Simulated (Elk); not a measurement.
Program: Elk.

```
tasks
  0
  21
  10

xctype
  100 208 12

rgkmax
  8.0

gmaxvr
  16.0

lmaxapw
  10

lmaxo
  7

lmaxi
  3

nrmtscf
  2.0

nempty
  8

epspot
  1e-06

epsengy
  0.001

maxscl
  150

hmaxvr
  6.0

lradstp
  4

swidth
  0.0005

tforce
  .false.

sppath
  './'

avec
  7.92869466690 0.00000000000 0.00000000000
  -3.96434733346 6.86645100039 0.00000000000
  0.00000000000 0.00000000000 13.42787781408

atoms
  2
  'Mg.in'
  1
  0.000000000000 0.000000000000 0.000000000000   0.000 0.000 0.000
  'I.in'
  2
  0.333333333333 0.666666666667 0.234076850000   0.000 0.000 0.000
  0.666666666667 0.333333333333 0.765923150000   0.000 0.000 0.000

ngridk
  7 7 4

wplot
  120 100 1
  -0.55 0.3

plot1d
  9 30
  0.0000000000 0.0000000000 0.0000000000
  0.5000000000 -0.0000000000 0.0000000000
  0.3333333333 0.3333333333 0.0000000000
  0.0000000000 0.0000000000 0.0000000000
  0.0000000000 0.0000000000 0.5000000000
  0.5000000000 -0.0000000000 0.5000000000
  0.3333333333 0.3333333333 0.5000000000
  0.0000000000 0.0000000000 0.5000000000
  0.5000000000 -0.0000000000 0.5000000000
```

Q: What does the convergence history look like?

A: It did not converge: it stopped after 150 loops. The potential change stalls around 0.2 from about step 22 on.

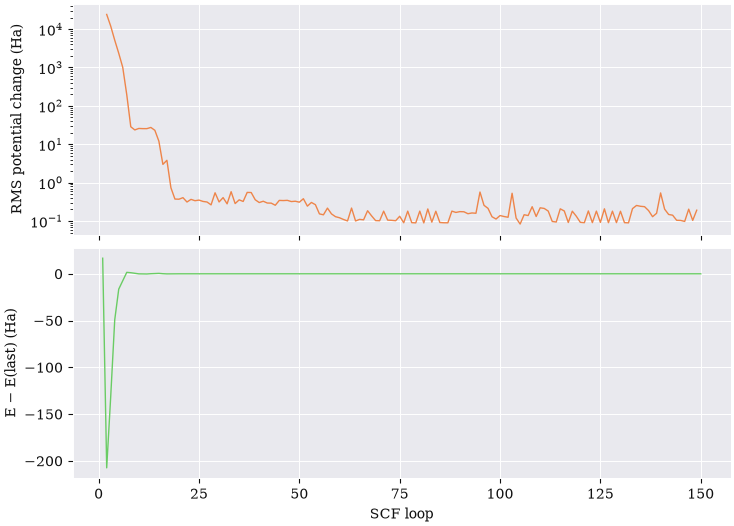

SCF loops of a calculation: RMS potential change, total energy less its last value. The target for the potential change is 10⁻⁶ Ha, and the program also tests an averaged energy change.

Timing: the Elk run behind this (3 atoms in its input) lasted 13 min of wall time on one thread (processor not recorded).
